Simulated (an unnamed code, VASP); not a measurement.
# HfS2: VASP beside the unnamed code, part 2 of 2

Wanted: the spread between two codes on one cell, functional and k mesh.

VASP 6.6.1 and the unnamed code.

So far: Set-up; VASP: band structure, HSE06.

### 3. The unnamed code: band structure, HSE06

Level of this step: the unnamed code beside VASP: Kohn-Sham DFT, plane waves, HSE06 (unnamed code).

The unnamed code runs on its default PAW (the set named soft_2) files.

The same cell, functional, mesh and smearing now go to the unnamed code, which takes its cutoff from its data sets.

input.yaml

```yaml
crystal:
  lattice:
    - [3.6349998516, 0.0, 0.0]
    - [-1.8174999258, 3.1480022142, 0.0]
    - [0.0, 0.0, 5.837]
  atoms:
    - { symbol: Hf, position: [0.0, 0.0, 0.0] }
    - { symbol: S, position: [0.3333333333, 0.6666666667, 0.23604795] }
    - { symbol: S, position: [0.6666666667, 0.3333333333, 0.76395205] }
hamiltonian:
  xc: { exchange: pbe, correlation: pbe, exx: { coeff: 0.25, omega: 0.2 } }
  pseudopotentials: { kind: paw }
kpoints:
  mp_grid: { grid: [5, 5, 3] }
  band_path:
    path:
      - [0.0, 0.0, 0.0]
      - [0.11111, 0.0, 0.0]
      - [0.44444, 0.0, 0.0]
      - [0.38889, 0.22222, 0.0]
      - [0.18519, 0.18519, 0.0]
      - [0.0, 0.0, 0.11111]
      - [0.0, 0.0, 0.5]
      - [0.44444, 0.0, 0.5]
      - [0.5, 0.0, 0.5]
      - [0.38889, 0.22222, 0.5]
      - [0.18519, 0.18519, 0.5]
      - [0.5, 0.0, 0.38889]
      - [0.33333, 0.33333, 0.0]
      - [0.33333, 0.33333, 0.5]
    npoints: 1
scf:
  occupations: { method: gaussian, width: 0.03 }
  n_extra_bands: 7
output:
  forces: true
  stress: true
  eigenvalues: true
```

Run with:

```sh
dft run input.yaml --threads 4 --pin off --max-ram 9216MiB --backend cpu --events-out ev --progress --plain --runs-dir out
```

Numbers of over 12 decimals in the logs are rounded to 6 here.

The log of the run:

```text
Warning: output.stress: scf.convergence.dr2_threshold = 1e-7 eV (the SCF's general default) is looser than the 3e-10 eV advised for a printed stress (1e-10 eV for each atom of the cell: 3). What an SCF threshold leaves in a stress goes as its square root, and in the free energy as the threshold itself, and one threshold admits the most on a small cell: [figures from the program's tests cut] Set scf.convergence.dr2_threshold to 3e-10 eV or tighter. The threshold is an SCF's pass mark: one that does not reach it within its budget of iterations ends unconverged, or closes short of it on a stop that the run arms, and scf.convergence.dr2_threshold's page says what that costs each kind of run
Warning: output.stress: scf.exx.energy_threshold = 1e-6 eV is looser than the 3e-8 eV advised for a stress under a hybrid functional (1e-8 eV for each atom of the cell: 3). Every SCF of the exchange loop can meet its threshold on dr2 while the loop round them stops early: no threshold on dr2 bounds what that leaves in the stress. Set scf.exx.energy_threshold to 3e-8 eV or tighter. The threshold is the loop's pass mark: a loop that does not reach it within its budget of cycles ends unconverged, and scf.exx.energy_threshold's page has the law
scf.n_extra_bands = 7 over 19 filled bands (N_el = 38.0): the run solves 26 bands
Engine: dft, aarch64-unknown-linux-gnu
Pseudopotentials: kind: paw
Pseudopotential: Hf, paw, valence charge 26, recommended cutoff 420 eV (normal), Hf.paw
Pseudopotential: S, paw, valence charge 6, recommended cutoff 420 eV (normal), S.paw
Functional definition: unnamed
  parameter a_1 = 0.25
  parameter omega_1 = 0.2/angstrom
  exchange = pbe_x + (-a_1)*pbe_x_sr(omega_1) + a_1*exact_x_sr(omega_1)
  correlation = pbe_c
Crystal: 3 atoms, lattice volume = 66.793 Å³
Basis set: ecut = 420 eV, 1315 PW (Γ), exchange–correlation on 50×50×80 points (8 copies of the dense FFT grid, shifted against one another)
Bands: 26, of which v1, the nominal top of the filled ones, is band 19 counted from 1 (18 counted from 0)
Symmetry: 12 space group operations
Space group: P-3m1 (ITA 164), of the structure as read, at distance tolerance 4.1e-5 Å
k-points: 12 of 75
Non-local potential: Hf, projectors of the file, l = 0: 3, l = 1: 2, l = 2: 2, l = 3: 3
Non-local potential: S, projectors of the file, l = 0: 2, l = 1: 2, l = 2: 2
PAW form: soft (Blöchl's): semilocal exchange-correlation on the pseudo side does not see the compensation charge
PAW frozen core: Hf, regenerated for the run's functional, and the local potential with it (the file was generated under x = pbe(κ = 0.804, μ = 0.219515), c = pbe(β = 0.066725))
PAW frozen core: S, regenerated for the run's functional, and the local potential with it (the file was generated under x = pbe(κ = 0.804, μ = 0.219515), c = pbe(β = 0.066725))
PAW one-centre angular grid: Hf, 590 points (default); XC on 64 Gauss nodes
PAW one-centre angular grid: S, 110 points (default); XC on 64 Gauss nodes
Initial density: superposition of atomic densities (neutral atoms: chi_scale 0, normalization atom), corrected by the library's trained network
Initial wavefunctions: pseudopotential atomic-orbital guess
Functional: x = pbe(κ = 0.804, μ = 0.219515), c = pbe(β = 0.066725), warm-up for x = pbe(κ = 0.804, μ = 0.219515) + 0.25 (exact − pbe) at short range (hse, ω = 0.2 Å⁻¹), c = pbe(β = 0.066725)
SCF iter   1: F=—  HF=-17530.080181 eV  |F-HF|=—  |Δ(HF+E_count)|=         —  Δρ=1.66e-3  dr2=1.25e-3  ethr=1.77e-3  ⟨swp⟩=9.4  Hψ=1365  notcnv=0
preconditioner: auto → none  [insulator: Δε(μ)=1.257 eV  Ē_g=13.361 eV  σ=0.030 eV  W_gap=1.00  n_scr=22 (ndim 8)  ℏωp=24.9 eV  f_vac=0.089  D(μ)=0.00/eV (n_scr^D=0)]
SCF iter   2: F=—  HF=-17530.079990 eV  |F-HF|=—  |Δ(HF+E_count)|=   1.91e-4  Δρ=8.51e-4  dr2=8.55e-4  ethr=3.29e-6  ⟨swp⟩=4.7  Hψ=1115  notcnv=0  defer=4
SCF iter   3: F=—  HF=-17530.079910 eV  |F-HF|=—  |Δ(HF+E_count)|=   8.01e-5  Δρ=5.76e-4  dr2=1.68e-4  ethr=2.25e-6  ⟨swp⟩=3.1  Hψ=642  notcnv=0  defer=1
SCF iter   4: F=-17530.080086 eV  HF=-17530.080062 eV  |F-HF|=2.31e-5  |Δ(HF+E_count)|=   1.53e-4  Δρ=2.27e-4  dr2=2.01e-5  ethr=4.42e-7  ⟨swp⟩=3.1  Hψ=629  notcnv=0  defer=1
SCF 1 stopped early in 4 iterations: F = -17530.080086 eV  dr2 = 2.01e-5
  greatest PAW one-centre occupation: 0.998 electrons in one spin orbital (limit 2), on the Hf atom at site 0 (counted from 0), in its partial waves of l = 0
Initial density: handed on by an earlier stage of this run
Initial wavefunctions: those handed on with the density
Functional: x = pbe(κ = 0.804, μ = 0.219515) + 0.25 (exact − pbe) at short range (hse, ω = 0.2 Å⁻¹), c = pbe(β = 0.066725)
Exchange kernel: α = 0.2500, screened, ω = 0.2000 Å⁻¹, Wigner–Seitz truncation, v(0) = 1122.1428 eV·Å³, q-mesh 5×5×3, nearest image of the exchange supercell L = 17.51 Å, pair-density grid 15×15×25, without the augmentation charges, whose exchange is taken in its separable form by FFT convolution over the k-point mesh (sized by the pseudopotential files, 24×24×40 at the most), smooth part of the exact exchange by density-matrix convolution
Frozen-core exchange: fock
SCF iter   1: F=—  HF=-17531.851262 eV  |F-HF|=—  |Δ(HF+E_count)|=         —  Δρ=6.35e-3  dr2=5.02e-2  ethr=5.30e-7  ⟨swp⟩=10.0  Hψ=1705  notcnv=0
[...]
SCF iter   7: F=—  HF=-17531.806657 eV  |F-HF|=—  |Δ(HF+E_count)|=   2.02e-4  Δρ=1.29e-4  dr2=2.54e-5  ethr=3.24e-8  ⟨swp⟩=4.6  Hψ=910  notcnv=0
iter 8 solved again at ethr=2.55e-10 eV; its pass at ethr=3.24e-8 eV (dr2=9.69e-8 eV) is discarded
SCF iter   8: F=-17531.806648 eV  HF=-17531.806648 eV  |F-HF|=1.44e-7  |Δ(HF+E_count)|=   9.16e-6  Δρ=2.13e-5  dr2=8.00e-7  ethr=2.55e-10  ⟨swp⟩=5.1  Hψ=1570  notcnv=0  defer=5
SCF 2 stopped early in 8 iterations: F = -17531.806648 eV  dr2 = 8.00e-7
  Residual-converged pass: ⟨swp⟩=2.7  Hψ=683  notcnv=0  max |occ|·‖R‖ = 6.6e-6 eV (tolerance 6.7e-6 eV)  dr2=7.99e-7  dr2_onsite=9.24e-8  max |Δocc| = 0.0e0
  greatest PAW one-centre occupation: 1.002 electrons in one spin orbital (limit 2), on the Hf atom at site 0 (counted from 0), in its partial waves of l = 0
hybrid outer 1: dexx = +1.525e-2 eV, tail = 1.13e-3 eV
Exchange kernel: α = 0.2500, screened, ω = 0.2000 Å⁻¹, Wigner–Seitz truncation, v(0) = 1122.1428 eV·Å³, q-mesh 5×5×3, nearest image of the exchange supercell L = 17.51 Å, pair-density grid 15×15×25, without the augmentation charges, whose exchange is taken in its separable form by FFT convolution over the k-point mesh (sized by the pseudopotential files, 24×24×40 at the most), smooth part of the exact exchange by density-matrix convolution
Frozen-core exchange: fock
SCF iter   1: F=—  HF=-17531.806400 eV  |F-HF|=—  |Δ(HF+E_count)|=         —  Δρ=9.84e-5  dr2=1.09e-5  ethr=1.49e-5  ⟨swp⟩=2.7  Hψ=633  notcnv=0
preconditioner: auto → none  [insulator: Δε(μ)=2.140 eV  Ē_g=16.215 eV  σ=0.030 eV  W_gap=1.00  n_scr=22 (ndim 8)  ℏωp=24.9 eV  f_vac=0.091  D(μ)=0.00/eV (n_scr^D=0)]
SCF iter   2: F=—  HF=-17531.806397 eV  |F-HF|=—  |Δ(HF+E_count)|=   2.13e-6  Δρ=2.96e-5  dr2=3.93e-7  ethr=2.76e-8  ⟨swp⟩=3.0  Hψ=622  notcnv=0
SCF iter   3: F=—  HF=-17531.806399 eV  |F-HF|=—  |Δ(HF+E_count)|=   1.32e-6  Δρ=8.58e-6  dr2=7.75e-8  ethr=6.28e-10  ⟨swp⟩=4.2  Hψ=954  notcnv=0  defer=1
SCF iter   4: F=—  HF=-17531.806399 eV  |F-HF|=—  |Δ(HF+E_count)|=   2.67e-8  Δρ=1.23e-6  dr2=2.27e-9  ethr=1.84e-10  ⟨swp⟩=3.0  Hψ=645  notcnv=0
SCF iter   5: F=-17531.806399 eV  HF=-17531.806399 eV  |F-HF|=6.18e-10  |Δ(HF+E_count)|=   1.81e-8  Δρ=1.14e-6  dr2=9.31e-10  ethr=1.38e-12  ⟨swp⟩=4.8  Hψ=1085  notcnv=0  defer=3
SCF 3 converged in 5 iterations: F = -17531.806399 eV  dr2 = 9.31e-10
  Residual-converged pass: ⟨swp⟩=2.1  Hψ=542  notcnv=0  max |occ|·‖R‖ = 5.1e-7 eV (tolerance 5.4e-7 eV)  dr2=9.31e-10  dr2_onsite=5.42e-11  max |Δocc| = 0.0e0
hybrid outer 2: dexx = +1.542e-6 eV, tail = 8.49e-8 eV, Δε = 6.29e-3 eV (about 2.36e-4 eV left of the loop's levels), ΔF = 1.39e-2 eV/Å (tail 2.47e-3)
Exchange kernel: α = 0.2500, screened, ω = 0.2000 Å⁻¹, Wigner–Seitz truncation, v(0) = 1122.1428 eV·Å³, q-mesh 5×5×3, nearest image of the exchange supercell L = 17.51 Å, pair-density grid 15×15×25, without the augmentation charges, whose exchange is taken in its separable form by FFT convolution over the k-point mesh (sized by the pseudopotential files, 24×24×40 at the most), smooth part of the exact exchange by density-matrix convolution
Frozen-core exchange: fock
SCF iter   1: F=—  HF=-17531.806399 eV  |F-HF|=—  |Δ(HF+E_count)|=         —  Δρ=2.90e-6  dr2=2.03e-9  ethr=1.12e-9  ⟨swp⟩=6.0  Hψ=731  notcnv=0
preconditioner: auto → none  [insulator: Δε(μ)=2.141 eV  Ē_g=16.215 eV  σ=0.030 eV  W_gap=1.00  n_scr=22 (ndim 8)  ℏωp=24.9 eV  f_vac=0.091  D(μ)=0.00/eV (n_scr^D=0)]
SCF iter   2: F=-17531.806399 eV  HF=-17531.806399 eV  |F-HF|=2.11e-10  |Δ(HF+E_count)|=  2.15e-10  Δρ=5.76e-7  dr2=4.26e-10  ethr=4.94e-12  ⟨swp⟩=4.0  Hψ=818  notcnv=0
SCF 4 converged in 2 iterations: F = -17531.806399 eV  dr2 = 4.26e-10
  Residual-converged pass: ⟨swp⟩=2.8  Hψ=551  notcnv=0  max |occ|·‖R‖ = 9.8e-7 eV (tolerance 1.0e-6 eV)  dr2=4.27e-10  dr2_onsite=7.46e-11  max |Δocc| = 0.0e0
hybrid outer 3: dexx = +1.062e-9 eV, tail = 1.22e-9 eV, Δε = 1.32e-4 eV (about 2.72e-5 eV left of the loop's levels), ΔF = 1.92e-5 eV/Å (tail 2.42e-4)
NSCF: frozen V_eff on 14 k-points
hybrid SCF converged: 3 outer / 15 inner (+4 warm-up), last move |dexx| = 1.06e-9 eV, tail = 1.22e-9 eV
Stability not checked: this state was not tested for a lower state beside it, because the functional holds exact exchange (a hybrid, or Hartree-Fock), whose exchange loop this test does not read (fock_operator; see scf.lower_state_search)
Free energy (F): -17531.806399 eV
Frozen-core exchange: fock
Harris-Foulkes:  -17531.806399 eV  (|F-HF|=2.11e-10)
Internal energy: -17531.806399 eV  (E = F + TS)
E sigma→0 (E₀):  -17531.806399 eV
Fermi energy:    9.597058 eV
--- Per-component energies (eV) ---
  E_band       = -299.575180
  E_kinetic    = 632.713437
  E_local      = -8247.214224  (includes V_loc(G=0)·N_el)
  E_nonlocal   = -1201.810385
  E_hartree    = 3805.441302
  E_xc         = -392.386576
  E_vxc        = -350.347490  (∫ρ·V_xc dr)
  E_exx        = -138.596420  (= α·E_x^exact, valence–valence)
  E_paw        = -8079.069049  (= ΣΔE_a)
  E_vpaw       = 1533.393512  (= ΣTr[D̂ρ^β])
  E_aug_tail   = 0.000002  (compensation charges beyond the density's cutoff)
  E_ewald      = -3911.850431
  E_core_change = 0.965945  (= ΣΔE_core)
  E_smearing   = -0.000000  (= −TS)
  E_closure    = 0.000000  (closes the sum)
  Σ components = -17531.806399   (vs F -17531.806399, Δ=0.00e0)
--- Forces (eV/Å), atoms counted from 1 ---
  atom   1  Hf    -0.00000000     0.00000000     0.00000000
  atom   2  S     -0.00000000    -0.00000000     0.70465518
  atom   3  S      0.00000000     0.00000000    -0.70465518
  max |Σ_I F_I| component: 1.11e-16 eV/Å
--- Stress (GPa, compression-positive) ---
        4.263321       0.000000      -0.000000
        0.000000       4.263321       0.000000
       -0.000000       0.000000       6.211931
  P = ⅓ Tr σ = 4.9129 GPa (49.129 kbar)
--- Band table (eV; the first three rows and the last of 12) ---
  k-point 0: bands = [... 15 lower, 5.1026, 8.3610, 8.3610, 8.5268, 11.3866, 11.3866, 12.3913, 15.2403, ... 3 higher]
  k-point 1: bands = [... 15 lower, 5.1299, 7.1996, 8.2697, 8.2697, 11.3511, 11.3511, 12.5886, 15.5254, ... 3 higher]
  k-point 2: bands = [... 15 lower, 5.3582, 6.1926, 7.5198, 8.3889, 11.2575, 12.4761, 12.9773, 14.7910, ... 3 higher]
  k-point 11: bands = [... 15 lower, 5.3262, 5.8615, 6.3719, 6.9481, 11.6550, 13.2319, 13.4637, 15.2596, ... 3 higher]
```

Wall time 33 s (4 threads of Arm Neoverse V2, shared host); peak memory 1 GiB.

The column dr2 measures how far the density is from self-consistency, as an energy; F and HF (Harris–Foulkes) agree once it is small.

### 4. Differences

Known differences besides the PAW data sets themselves: exact exchange at q = 0 is treated differently, which shows on coarse meshes; VASP keeps PBE cores, the unnamed code makes them for the functional; the data sets hold 38 valence electrons in the unnamed code (default PAW (the set named soft_2) files) and 22 in VASP; the cutoff is 420 eV in the unnamed code and 350 eV in VASP; VASP takes a coarser grid for exact exchange (PRECFOCK = Fast). Total energies have different zeros and are not compared.

The two programs side by side:

```tsv
quantity	unnamed code	VASP	difference
gap over the path points (eV)	2.011	1.989	+0.021
```

Forces (eV/Å; atoms numbered as in POSCAR):

```tsv
atom	unnamed code x, y, z	VASP x, y, z
Hf1	0.000, 0.000, 0.000	0.000, 0.000, 0.000
S2	0.000, 0.000, 0.705	0.000, 0.000, 0.558
S3	0.000, 0.000, -0.705	0.000, 0.000, -0.558
```

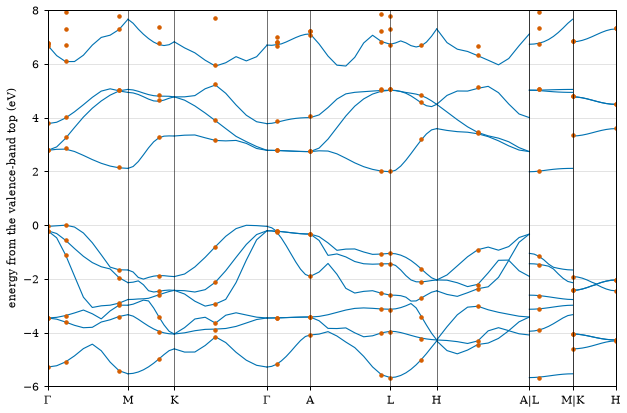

Bands from VASP (lines) and levels from the unnamed code (dots). Dots without a line are higher empty bands that the VASP plot leaves out.

Levels at points of the path, from each program's valence-band top (eV; 4 filled, then empty):

```tsv
k (reciprocal lattice)	unnamed code	VASP
0.000 0.000 0.000	-3.47 -0.21 -0.21 -0.04 2.82 2.82 3.82	-3.45 -0.21 -0.21 -0.04 2.79 2.79 3.78
0.111 0.000 0.000	-3.38 -1.11 -0.56 0.00 2.86 3.26 4.03	-3.36 -1.11 -0.56 0.00 2.83 3.23 3.99
0.444 0.000 0.000	-2.99 -2.90 -1.95 -1.67 2.16 5.04 5.04	-2.98 -2.90 -1.95 -1.66 2.14 5.00 5.00
0.389 0.222 0.000	-3.42 -2.60 -2.46 -1.89 3.28 4.64 4.84	-3.41 -2.59 -2.46 -1.88 3.25 4.61 4.80
0.185 0.185 0.000	-3.65 -2.94 -2.12 -0.80 3.18 3.91 5.27	-3.64 -2.93 -2.12 -0.80 3.15 3.89 5.22
0.000 0.000 0.111	-3.46 -0.25 -0.22 -0.22 2.81 2.81 3.87	-3.45 -0.25 -0.22 -0.22 2.78 2.78 3.83
0.000 0.000 0.500	-3.43 -1.91 -0.33 -0.33 2.77 2.77 4.05	-3.42 -1.91 -0.33 -0.33 2.74 2.74 4.00
0.444 0.000 0.500	-3.13 -2.54 -1.45 -1.07 2.03 5.04 5.06	-3.12 -2.53 -1.44 -1.07 2.01 4.99 5.01
0.500 0.000 0.500	-3.14 -2.61 -1.44 -1.04 2.01 5.07 5.07	-3.13 -2.60 -1.43 -1.05 1.99 5.02 5.03
0.389 0.222 0.500	-3.40 -2.72 -2.11 -1.63 3.20 4.59 4.86	-3.39 -2.71 -2.11 -1.63 3.17 4.55 4.82
```

The forces differ by 69 meV/Å r.m.s., which is 26.3 % of the r.m.s. force of 0.26 eV/Å (both taken over all components). Among the levels compared (up to four filled and three empty ones at each point), filled levels agree within 19 meV and empty ones within 51 meV.

### 5. What moves the difference

The difference is large enough to ask for its cause, so further runs change the set-up of one program at a time, as the table lists.

```tsv
run	r.m.s. force difference (% of the r.m.s. force)
as above	26
cores kept as stored, as VASP does	25
The unnamed code's larger PAW set (cutoff 620 eV)	27
norm-conserving potentials (cutoff 789 eV)	33
```

Wall times of the further runs, in the table's order: the unnamed code 32 s, the unnamed code 2.1 min and the unnamed code 36 s, on 4 threads of Arm Neoverse V2, shared host.

### 6. Outcome

- r.m.s. force difference (band structure, HSE06): 26 % of the r.m.s. force

What this shows: The r.m.s. force difference is 26 % of the r.m.s. force (band structure, HSE06), beyond the 3 % picked in this series as the mark of a large difference. For band structure, HSE06: no further run halves the r.m.s. force difference; only the unnamed code's side was varied, and the unnamed code's runs with other potentials lie closer to each other than to VASP, which for this quantity points to VASP's side; this was not tested here. Differences of this kind measure data sets and numerical settings, not the functional's error against experiment.

[Lines on the potential files, build, host, timing and source positions are cut from VASP's logs without a mark.]

[Logs are printed without paths, hosts, clocks, repeated set-up lines and the standing remarks that a program may print on its own settings, such as how far it seeks lower states.]

[Hosts, paths, dates, database ids (printed as entryN), source tags and the programs' standing remarks are cut or masked in the printed files.]
